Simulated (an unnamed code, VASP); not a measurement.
# SrHBrO in two plane-wave programs

One calculation is typed for both programs; each brings its own data sets and cutoff. How far apart do they land? The structure shown is the end of the VASP relaxation below.

Method: plane waves, with VASP 6.6.1 beside it; single point at PBE with D3(BJ) and band structure at PBE with D3(BJ), in the unnamed code.

## Step 1: Starting point

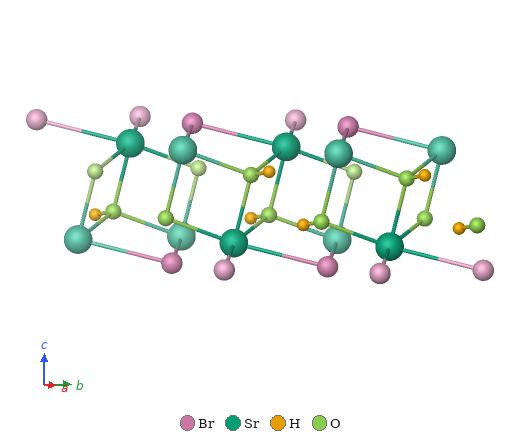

The cell as given, from the side, with the c axis up (bromine pink, strontium teal, hydrogen orange, oxygen green). 1×2×1 cells are drawn. Some periodic images of atoms are drawn too.

The cell holds 8 atoms: 2 Br, 2 Sr, 2 H and 2 O. Its edges and angles: a = 5.951 Å, b = 5.951 Å, c = 19.650 Å, α = 90.0°, β = 90.0°, γ = 42.8°. It derives from SrHBrO. As first built, before any earlier steps moved the atoms: kind sheets cut from a layered crystal; sheets 1. Vacuum lies along c.

Structure file:

```xyz
8
Lattice="5.9506 0.0000 0.0000 4.3689 4.0400 0.0000 0.0000 0.0000 19.6503" Properties=species:S:1:pos:R:3
Br    4.6693    1.8280   12.1516
Br    3.6499    1.4289    7.4987
Sr    1.5953    0.6245   11.3855
Sr    6.7239    2.6324    8.2648
H     8.4713    3.3165   10.6727
H    10.1674    3.9805    8.9776
O     7.5705    2.9638   10.5402
O     0.7486    0.2931    9.1101
```

## Step 2: VASP: relaxation, PBE with D3(BJ)

This run makes the geometry at which the two programs are then compared.

Lines of VASP's logs that name or quote its potential files are left out.

Contents of INCAR:

```
SYSTEM = SrHBrO
PREC = Normal
ENCUT = 400
EDIFF = 1E-05
NELM = 120
ISMEAR = 0
SIGMA = 0.05
LREAL = .FALSE.
ALGO = Fast
GGA = PE
IVDW = 12
NBANDS = 32
LORBIT = 11
LWAVE = .FALSE.
LCHARG = .FALSE.
KPAR = 4
IBRION = 1
NSW = 40
ISIF = 2
EDIFFG = -0.03
POTIM = 0.3
MAXMIX = 40
IDIPOL = 3
LDIPOL = .TRUE.
DIPOL = 0.5 0.5 0.5
```

Contents of POSCAR:

```
SrHBrO
1.0
    5.9505773880      0.0000000000      0.0000000000
    4.3689443940      4.0400118980      0.0000000000
    0.0000000000      0.0000000000     19.6503130456
Br Sr H O
2 2 2 2
Direct
    0.4530826439      0.4530826439      0.6183284855
    0.3530763191      0.3530763191      0.3816715145
    0.1544684337      0.1544684337      0.5795678698
    0.6516905293      0.6516905293      0.4204321302
    0.8211092141      0.8211092141      0.5428932408
    0.9850497489      0.9850497489      0.4571067592
    0.7338535701      0.7338535701      0.5362112426
    0.0723053929      0.0723053929      0.4637887574
```

Contents of KPOINTS:

```
Automatic mesh
0
Gamma
6 6 1
0 0 0
```

The projector-augmented-wave data sets are Br, Sr_sv, H and O (PBE family, release 64).

The run is started by

```bash
$ mpirun -np 4 vasp_std
```

Numbers of over 12 decimals in the logs are rounded to 6 here.

The log of the run:

```text
[banner, memory and clock lines left out]
running    4 mpi-ranks, on    1 nodes
 distrk:  each k-point on    1 cores,    4 groups
 distr:  one band on    1 cores,    1 groups

 POSCAR found type information on POSCAR BrSrH O
 POSCAR found :  4 types and       8 ions
 LDA part: xc-table for (Slater+PW92), standard interpolation
 POSCAR, INCAR and KPOINTS ok, starting setup
 FFT: planning ... GRIDC
 FFT: planning ... GRID_SOFT
 FFT: planning ... GRID
 WAVECAR not read
 entering main loop
       N       E                     dE             d eps       ncg     rms          rms(c)
DAV:   1     0.377729835896E+03    0.37773E+03   -0.17399E+04   960   0.943E+02
DAV:   2     0.155672261707E+02   -0.36216E+03   -0.35033E+03  1168   0.252E+02
DAV:   3    -0.423845514575E+02   -0.57952E+02   -0.57709E+02  1248   0.974E+01
DAV:   4    -0.441914923575E+02   -0.18069E+01   -0.18022E+01  1008   0.195E+01
DAV:   5    -0.443210715150E+02   -0.12958E+00   -0.12956E+00  1440   0.372E+00    0.231E+01
RMM:   6    -0.389227306738E+02    0.53983E+01   -0.20391E+01   832   0.163E+01    0.153E+01
RMM:   7    -0.388563237969E+02    0.66407E-01   -0.36866E+00   930   0.616E+00    0.101E+01
RMM:   8    -0.387699433818E+02    0.86380E-01   -0.77681E-01   905   0.437E+00    0.208E+00
RMM:   9    -0.387855520665E+02   -0.15609E-01   -0.27297E-01  1202   0.169E+00    0.750E-01
RMM:  10    -0.387908122403E+02   -0.52602E-02   -0.63571E-02  1163   0.977E-01    0.494E-01
RMM:  11    -0.387911712806E+02   -0.35904E-03   -0.30517E-02  1233   0.600E-01    0.254E-01
RMM:  12    -0.387923576792E+02   -0.11864E-02   -0.14928E-02  1318   0.371E-01    0.133E-01
RMM:  13    -0.387938910680E+02   -0.15334E-02   -0.87378E-03  1268   0.323E-01    0.874E-02
RMM:  14    -0.387946392006E+02   -0.74813E-03   -0.38078E-03  1283   0.226E-01    0.462E-02
RMM:  15    -0.387954753378E+02   -0.83614E-03   -0.20716E-03  1303   0.154E-01    0.328E-02
RMM:  16    -0.387958251012E+02   -0.34976E-03   -0.11123E-03  1273   0.126E-01    0.272E-02
RMM:  17    -0.387960020172E+02   -0.17692E-03   -0.61662E-04  1250   0.914E-02    0.213E-02
RMM:  18    -0.387960917137E+02   -0.89696E-04   -0.32319E-04  1150   0.624E-02    0.823E-03
WARNING in EDDRMM: call to ZHEGV failed, returncode =   6  3     13
RMM:  19    -0.387962080342E+02   -0.11632E-03   -0.17931E-04  1049   0.473E-02    0.944E-03
RMM:  20    -0.387963049404E+02   -0.96906E-04   -0.10429E-04  1021   0.369E-02    0.204E-03
RMM:  21    -0.387963540339E+02   -0.49094E-04   -0.56151E-05   846   0.269E-02    0.254E-03
RMM:  22    -0.387963722445E+02   -0.18211E-04   -0.31555E-05   726   0.205E-02    0.211E-03
RMM:  23    -0.387963735989E+02   -0.13545E-05   -0.19341E-05   634   0.163E-02
   1 F= -.39661246E+02 E0= -.39661246E+02  d E =-.396612E+02
[...]
2 F= -.39661433E+02 E0= -.39661433E+02  d E =-.187757E-03
[...]
3 F= -.39661568E+02 E0= -.39661568E+02  d E =-.134457E-03
[...]
4 F= -.39661747E+02 E0= -.39661747E+02  d E =-.179501E-03
 BRION: g(F)=  0.134E-03 g(S)=  0.000E+00 retain N=  2 mean eig= 0.77
 eig:   0.774  0.774
 bond charge predicted
       N       E                     dE             d eps       ncg     rms          rms(c)
DAV:   1    -0.387969912359E+02   -0.17156E-03   -0.14407E-01   992   0.197E+00    0.140E-01
RMM:   2    -0.387973217576E+02   -0.33052E-03   -0.38218E-03   835   0.322E-01    0.707E-02
RMM:   3    -0.387973752561E+02   -0.53498E-04   -0.43057E-04   961   0.101E-01    0.585E-02
RMM:   4    -0.387973877159E+02   -0.12460E-04   -0.74015E-05   804   0.344E-02    0.578E-02
RMM:   5    -0.387973938837E+02   -0.61678E-05   -0.17604E-05   578   0.172E-02
   5 F= -.39662300E+02 E0= -.39662300E+02  d E =-.552873E-03
 BRION: g(F)=  0.103E-03 g(S)=  0.000E+00 retain N=  2 mean eig= 3.06
 eig:   3.061  3.061
 reached required accuracy - stopping structural energy minimisation
```

Parts of OUTCAR (step 2):

```text
ion  position               nearest neighbor table
   1  0.453  0.453  0.618-   3 3.20   3 3.20   3 3.40
   2  0.353  0.353  0.382-   4 3.20   4 3.20   4 3.40
   3  0.154  0.154  0.580-   8 2.45   7 2.49   7 2.49   5 2.94   5 2.94   1 3.20   1 3.20   1 3.40
                             4 3.81   4 3.81
   4  0.652  0.652  0.420-   7 2.45   8 2.49   8 2.49   6 2.94   6 2.94   2 3.20   2 3.20   2 3.40
                             3 3.81   3 3.81
   5  0.821  0.821  0.543-   7 0.98   3 2.94   3 2.94
   6  0.985  0.985  0.457-   8 0.98   4 2.94   4 2.94
   7  0.734  0.734  0.536-   5 0.98   4 2.45   3 2.49   3 2.49
   8  0.072  0.072  0.464-   6 0.98   3 2.45   4 2.49   4 2.49

  LATTYP: Found a base centered orthorhombic cell.
 ALAT       =     4.3385780002
 B/A-ratio  =     2.5543295522
 C/A-ratio  =     4.5292058930

 Subroutine GETGRP returns: Found  4 space group operations
 (whereof  2 operations were pure point group operations)

The static configuration has the point symmetry C_1h.
 The point group associated with its full space group is C_2h.

 Found     13 irreducible k-points:

   k-points           NKPTS =     13   k-points in BZ     NKDIM =     13   number of bands    NBANDS=     32

   dimension x,y,z NGX =    30 NGY =   30 NGZ =   96
   dimension x,y,z NGXF=    60 NGYF=   60 NGZF=  192

   ENCUT  =  400.0 eV  29.40 Ry    5.42 a.u.   9.70  9.70 32.04*2*pi/ulx,y,z

   NELECT =      48.0000    total number of electrons

 k-points in reciprocal lattice and weights: Automatic mesh
   0.00000000  0.00000000  0.00000000       0.028
   0.16666667  0.00000000  0.00000000       0.111
   0.33333333  0.00000000  0.00000000       0.111
   0.50000000  0.00000000  0.00000000       0.056
   0.16666667  0.16666667  0.00000000       0.056
   0.33333333  0.16666667  0.00000000       0.111
   0.50000000  0.16666667  0.00000000       0.111
  -0.33333333  0.16666667  0.00000000       0.111
  -0.16666667  0.16666667  0.00000000       0.056
   0.33333333  0.33333333  0.00000000       0.056
   0.50000000  0.33333333  0.00000000       0.111
  -0.33333333  0.33333333  0.00000000       0.056
   0.50000000  0.50000000  0.00000000       0.028

 Edisp (eV)   -0.86492

 dipolmoment           0.000000      0.000000     -0.000002 electrons x Angstroem

 average (electrostatic) potential at core
       1 -67.3599       2 -67.3599       3 -42.8797       4 -42.8797       5 -41.8961
       6 -41.8951       7 -77.4286       8 -77.4287

 E-fermi :  -3.8800

 k-point     1 :       0.0000    0.0000    0.0000
  band No.  band energies     occupation
    ...
     20      -4.8642      2.00000
     21      -4.7461      2.00000
     22      -4.4432      2.00000
     23      -4.3183      2.00000
     24      -4.1305      2.00000
     25      -0.0283      0.00000
     26       0.7139      0.00000
     27       1.8054      0.00000
     28       2.1497      0.00000
     29       2.2299      0.00000
    ...

 k-point     2 :       0.1667    0.0000    0.0000
  band No.  band energies     occupation
    ...
     20      -4.8214      2.00000
     21      -4.6884      2.00000
     22      -4.5549      2.00000
     23      -4.3956      2.00000
     24      -4.3729      2.00000
     25       0.4263      0.00000
     26       0.9990      0.00000
     27       1.9860      0.00000
     28       2.2332      0.00000
     29       2.3777      0.00000
    ...

 k-point     3 :       0.3333    0.0000    0.0000
  band No.  band energies     occupation
    ...
     20      -4.8877      2.00000
     21      -4.8136      2.00000
     22      -4.6946      2.00000
     23      -4.4001      2.00000
     24      -4.3928      2.00000
     25       1.2453      0.00000
     26       1.5211      0.00000
     27       2.1430      0.00000
     28       2.1832      0.00000
     29       2.2360      0.00000
    ...

 Edisp (eV)   -0.86491

  Total      -4.20315    -3.16292    -1.42084    -0.48096    -0.05920    -0.15121
  in kB     -14.25524   -10.72723    -4.81886    -1.63120    -0.20077    -0.51284
  external pressure =       -9.93 kB  Pullay stress =        0.00 kB

  energy-cutoff  :      400.00
  volume of cell :      472.40
      direct lattice vectors                 reciprocal lattice vectors
     5.950577388  0.000000000  0.000000000     0.168050919 -0.181733406  0.000000000
     4.368944394  4.040011898  0.000000000     0.000000000  0.247524024  0.000000000
     0.000000000  0.000000000 19.650313046     0.000000000  0.000000000  0.050889775

 POSITION                                       TOTAL-FORCE (eV/Angst)
 -----------------------------------------------------------------------------------
      4.66929      1.82799     12.15161        -0.025454     -0.009965     -0.000051
      3.64989      1.42890      7.49871         0.025454      0.009965      0.000051
      1.59526      0.62453     11.38548        -0.004597     -0.001800      0.001037
      6.72391      2.63236      8.26483         0.004597      0.001800     -0.001037
      8.47131      3.31645     10.67274        -0.003511     -0.001375      0.024027
     10.16739      3.98045      8.97758         0.003511      0.001375     -0.024027
      7.57054      2.96381     10.54019        -0.016055     -0.006286      0.010489
      0.74864      0.29309      9.11012         0.016055      0.006286     -0.010489
 -----------------------------------------------------------------------------------
    total drift:                                0.000173      0.000068     -0.000070

  FREE ENERGIE OF THE ION-ELECTRON SYSTEM (eV)
  ---------------------------------------------------
  free  energy   TOTEN  =       -39.6623000990 eV

  energy  without entropy=      -39.6623000990  energy(sigma->0) =      -39.66230010

 reached required accuracy - stopping structural energy minimisation

 vacuum level on the upper side and lower side of the slab         2.038         2.037

 total charge
# of ion       s       p       d       tot
------------------------------------------
    1        1.600   3.283   0.002   4.885
    2        1.600   3.283   0.002   4.885
    3        2.004   5.771   0.193   7.968
    4        2.004   5.771   0.193   7.968
    5        0.617   0.116   0.000   0.733
    6        0.617   0.116   0.000   0.733
    7        1.580   3.578   0.000   5.158
    8        1.580   3.578   0.000   5.158
--------------------------------------------------
tot         11.603  25.496   0.389  37.489

[... 3 further parts left out ...]
```

## Step 3: unnamed code: single point, PBE with D3(BJ)

The unnamed code runs on its default PAW (the set named soft_2) files.

The same cell, functional, mesh and smearing now go to the unnamed code, which takes its cutoff from its data sets.

Contents of input.yaml:

```yaml
crystal:
  lattice:
    - [5.95057739, 0.0, 0.0]
    - [4.36894439, 4.0400119, 0.0]
    - [0.0, 0.0, 19.65031305]
  atoms:
    - { symbol: Br, position: [0.45247145, 0.45247145, 0.61839257] }
    - { symbol: Br, position: [0.35368751, 0.35368751, 0.38160743] }
    - { symbol: Sr, position: [0.15458683, 0.15458683, 0.5794046] }
    - { symbol: Sr, position: [0.65157213, 0.65157213, 0.4205954] }
    - { symbol: H, position: [0.8209011, 0.8209011, 0.54313312] }
    - { symbol: H, position: [0.98525786, 0.98525786, 0.45686688] }
    - { symbol: O, position: [0.73361299, 0.73361299, 0.53638813] }
    - { symbol: O, position: [0.07254597, 0.07254597, 0.46361187] }
hamiltonian:
  xc: pbe
  pseudopotentials: { kind: paw }
  dispersion: d3bj
kpoints:
  mp_grid: { grid: [6, 6, 1] }
scf:
  occupations: { method: gaussian, width: 0.05 }
  n_extra_bands: 6
efield:
  axis: 3
  dipole_correction: true
  ramp_width: 0.04
output:
  forces: true
  eigenvalues: true
```

The run is started by

```bash
$ dft run input.yaml --threads 4 --pin off --max-ram 9216MiB --backend cpu --events-out ev --progress --plain --runs-dir out
```

The log of the run:

```text
scf.n_extra_bands = 6 over 24 filled bands (N_el = 48.0): the run solves 30 bands
Engine: dft, aarch64-unknown-linux-gnu
Pseudopotentials: kind: paw
Pseudopotential: Br, paw, valence charge 7, recommended cutoff 420 eV (normal), Br.paw
Pseudopotential: Sr, paw, valence charge 10, recommended cutoff 420 eV (normal), Sr.paw
Pseudopotential: H, paw, valence charge 1, recommended cutoff 420 eV (normal), H.paw
Pseudopotential: O, paw, valence charge 6, recommended cutoff 420 eV (normal), O.paw
Functional definition: PBE
  parameter kappa = 0.804
  parameter beta = 0.066725
  exchange = pbe_x(kappa = kappa, mu = beta*pi^2/3)
  correlation = pbe_c(beta = beta)
Crystal: 8 atoms, lattice volume = 472.401 Å³
Basis set: ecut = 420 eV, 9249 PW (Γ), exchange–correlation on 80×80×270 points (8 copies of the dense FFT grid, shifted against one another)
Bands: 30, of which v1, the nominal top of the filled ones, is band 24 counted from 1 (23 counted from 0)
Symmetry: 2 space group operations
k-points: 13 of 36 (time reversal used)
Non-local potential: Br, projectors of the file, l = 0: 2, l = 1: 2, l = 2: 2
Non-local potential: Sr, projectors of the file, l = 0: 3, l = 1: 2, l = 2: 2
Non-local potential: H, projectors of the file, l = 0: 2, l = 1: 1
Non-local potential: O, projectors of the file, l = 0: 2, l = 1: 2, l = 2: 1
PAW form: soft (Blöchl's): semilocal exchange-correlation on the pseudo side does not see the compensation charge
PAW one-centre angular grid: Br, 110 points (default); XC on 64 Gauss nodes
PAW one-centre angular grid: Sr, 110 points (default); XC on 64 Gauss nodes
PAW one-centre angular grid: H, 110 points (default); XC on 64 Gauss nodes
PAW one-centre angular grid: O, 110 points (default); XC on 64 Gauss nodes
Initial density: superposition of atomic densities (neutral atoms: chi_scale 0, normalization atom), corrected by the library's trained network
Initial wavefunctions: pseudopotential atomic-orbital guess
Functional: x = pbe(κ = 0.804, μ = 0.219515), c = pbe(β = 0.066725)
SCF iter   1: F=—  HF=-13832.876717 eV  |F-HF|=—  |Δ(HF+E_count)|=         —  Δρ=1.02e-3  dr2=6.37e-3  ethr=1.77e-3  p=0.000 e·Å  D=3.85e-14 V/Å  ΔV_dip=-0.00 eV  dr2_dipole=7.79e-8  V_vac-E_F(+/−)=4.07/4.07 eV  ⟨swp⟩=13.6  Hψ=2866  notcnv=0
efield: sawtooth ramp at fractional position 0.9800 (placed from the atoms, in the widest stretch of the axis that holds none; the zero of the levels goes with the place), width 0.0400; the density the first Hamiltonian is built on has a dipole p = 0.000 e·Å; the dipole correction subtracts the counter field D = 3.85e-14 V/Å, which shifts the + side's vacuum level by -0.00 eV against the − side's; the planar-averaged density in the ramp window peaks in size at 4.3e-6 e/Å³
preconditioner: auto → Resta (q_TF=auto, 1.864 Å⁻¹)  ε∞=1.7  [insulator: Δε(μ)=4.120 eV  Ē_g=13.572 eV  σ=0.050 eV  W_gap=1.00  n_scr=56 (ndim 8)  ℏωp=11.3 eV  f_vac=0.610  D(μ)=0.00/eV (n_scr^D=0)  ε∞_Penn≈1.7  vacuum switching on, ρ_ref=1.3e-2 e/Å³]
SCF iter   2: F=—  HF=-13832.881289 eV  |F-HF|=—  |Δ(HF+E_count)|=   4.57e-3  Δρ=7.76e-4  dr2=2.58e-3  ethr=1.33e-5  p=0.000 e·Å  D=7.74e-5 V/Å  ΔV_dip=-0.00 eV  dr2_dipole=6.22e-8  V_vac-E_F(+/−)=4.09/4.09 eV  ⟨swp⟩=3.1  Hψ=1012  notcnv=0  defer=18
SCF iter   3: F=—  HF=-13832.881120 eV  |F-HF|=—  |Δ(HF+E_count)|=   1.69e-4  Δρ=2.59e-4  dr2=3.46e-4  ethr=5.38e-6  p=0.000 e·Å  D=2.87e-5 V/Å  ΔV_dip=-0.00 eV  dr2_dipole=6.89e-9  V_vac-E_F(+/−)=4.11/4.11 eV  ⟨swp⟩=2.0  Hψ=648  notcnv=0  defer=18
SCF iter   4: F=—  HF=-13832.881509 eV  |F-HF|=—  |Δ(HF+E_count)|=   3.89e-4  Δρ=7.24e-5  dr2=3.64e-5  ethr=7.21e-7  p=-0.000 e·Å  D=-2.42e-5 V/Å  ΔV_dip=0.00 eV  dr2_dipole=7.38e-9  V_vac-E_F(+/−)=4.14/4.14 eV  ⟨swp⟩=2.0  Hψ=689  notcnv=0  defer=18
SCF iter   5: F=—  HF=-13832.881533 eV  |F-HF|=—  |Δ(HF+E_count)|=   2.43e-5  Δρ=3.47e-5  dr2=6.60e-6  ethr=7.58e-8  p=-0.000 e·Å  D=-3.42e-6 V/Å  ΔV_dip=0.00 eV  dr2_dipole=4.42e-11  V_vac-E_F(+/−)=4.15/4.14 eV  ⟨swp⟩=2.2  Hψ=591  notcnv=0  defer=19
SCF iter   6: F=—  HF=-13832.881535 eV  |F-HF|=—  |Δ(HF+E_count)|=   1.81e-6  Δρ=2.18e-5  dr2=1.89e-6  ethr=1.37e-8  p=-0.000 e·Å  D=-4.77e-6 V/Å  ΔV_dip=0.00 eV  dr2_dipole=5.42e-10  V_vac-E_F(+/−)=4.15/4.15 eV  ⟨swp⟩=2.0  Hψ=655  notcnv=0  defer=19
SCF iter   7: F=—  HF=-13832.881535 eV  |F-HF|=—  |Δ(HF+E_count)|=   3.06e-7  Δρ=5.99e-6  dr2=1.32e-7  ethr=3.95e-9  p=0.000 e·Å  D=2.41e-7 V/Å  ΔV_dip=-0.00 eV  dr2_dipole=5.07e-12  V_vac-E_F(+/−)=4.15/4.15 eV  ⟨swp⟩=2.0  Hψ=651  notcnv=0  defer=19
SCF iter   8: F=-13832.881535 eV  HF=-13832.881535 eV  |F-HF|=2.86e-8  |Δ(HF+E_count)|=   5.65e-8  Δρ=1.23e-6  dr2=5.83e-9  ethr=2.08e-10  p=0.000 e·Å  D=3.38e-7 V/Å  ΔV_dip=-0.00 eV  dr2_dipole=1.68e-12  V_vac-E_F(+/−)=4.15/4.15 eV  ⟨swp⟩=14.8  Hψ=2118  notcnv=0
SCF 1 converged in 8 iterations: F = -13832.881535 eV  dr2 = 5.83e-9
  greatest PAW one-centre occupation: 0.987 electrons in one spin orbital (limit 2), on the Sr atom at site 3 (counted from 0), in its partial waves of l = 0
SCF converged after 8 iterations
Free energy (F): -13832.881535 eV
Harris-Foulkes:  -13832.881535 eV  (|F-HF|=2.86e-8)
Internal energy: -13832.881535 eV  (E = F + TS)
E sigma→0 (E₀):  -13832.881535 eV
Fermi energy:    -0.891489 eV
Dipole field:    D = -0.000001 V/Å  (p = -0.000002 e·Å, saw-weighted, corrected)
Work function:   Φ+ = 4.1466 eV   Φ− = 4.1466 eV
Levels:          The Fermi level and band energies are counted from a zero that moves with the ramp; work functions are not
--- Per-component energies (eV) ---
  E_band       = -601.925682
  E_kinetic    = 1135.658865
  E_local      = -16666.337968  (includes V_loc(G=0)·N_el)
  E_nonlocal   = 643.721692
  E_hartree    = 7603.407265
  E_xc         = -1042.310725
  E_vxc        = -743.899080  (∫ρ·V_xc dr)
  E_paw        = -10200.276161  (= ΣΔE_a)
  E_vpaw       = -177.887849  (= ΣTr[D̂ρ^β])
  E_aug_tail   = 0.002512  (compensation charges beyond the density's cutoff)
  E_efield     = 0.000000  (sawtooth field / dipole correction)
  E_vefield    = 0.000000  (∫n·V_field dr)
  E_ewald      = 4694.118012
  E_disp       = -0.865027  (pairwise vdW)
  E_smearing   = -0.000000  (= −TS)
  E_closure    = -0.000000  (closes the sum)
  Σ components = -13832.881535   (vs F -13832.881535, Δ=0.00e0)
--- Forces (eV/Å), atoms counted from 1 ---
  atom   1  Br    -0.01434776    -0.00561703    -0.00331233
  atom   2  Br     0.01434706     0.00561676     0.00331444
  atom   3  Sr    -0.00171092    -0.00066981    -0.04186038
  atom   4  Sr     0.00171047     0.00066963     0.04185758
  atom   5  H     -0.15046691    -0.05890662    -0.00017622
  atom   6  H      0.15048135     0.05891227     0.00017752
  atom   7  O      0.08449327     0.03307845     0.02518862
  atom   8  O     -0.08450000    -0.03308109    -0.02518636
  max |Σ_I F_I| component: 6.57e-6 eV/Å
--- Band table (eV; the first three rows and the last of 13) ---
  k-point 0: bands = [... 20 lower, -3.5563, -3.2564, -3.1305, -2.9462, 1.1632, 1.9002, 3.0294, 3.3466, ... 2 higher]
  k-point 1: bands = [... 20 lower, -3.4995, -3.3666, -3.2099, -3.1863, 1.6165, 2.1847, 3.1957, 3.4495, ... 2 higher]
  k-point 2: bands = [... 20 lower, -3.6264, -3.5071, -3.2138, -3.2056, 2.4346, 2.7091, 3.3414, 3.3794, ... 2 higher]
  k-point 12: bands = [... 20 lower, -3.2395, -3.1874, -3.1735, -3.1448, 2.4639, 2.4796, 2.5929, 3.1465, ... 2 higher]
```

Run time: 6.9 s. Hardware: 4 threads of Arm Neoverse V1, shared host; peak memory 0.76 GiB.

In the SCF lines HF is the Harris–Foulkes energy and dr2 the Hartree energy of the density residual, in eV; the loop may stop once dr2 is under the threshold and the program's other checks hold. Hψ counts applications of the Hamiltonian.

(Part 1 of 2 ends here.)

[Lines on the potential files, build, host, timing and source positions are cut from VASP's logs without a mark.]

[Logs are printed without paths, hosts, clocks, repeated set-up lines and the standing remarks that a program may print on its own settings, such as how far it seeks lower states.]

[Hosts, paths, dates, database ids (printed as entryN), source tags and the programs' standing remarks are cut or masked in the printed files.]
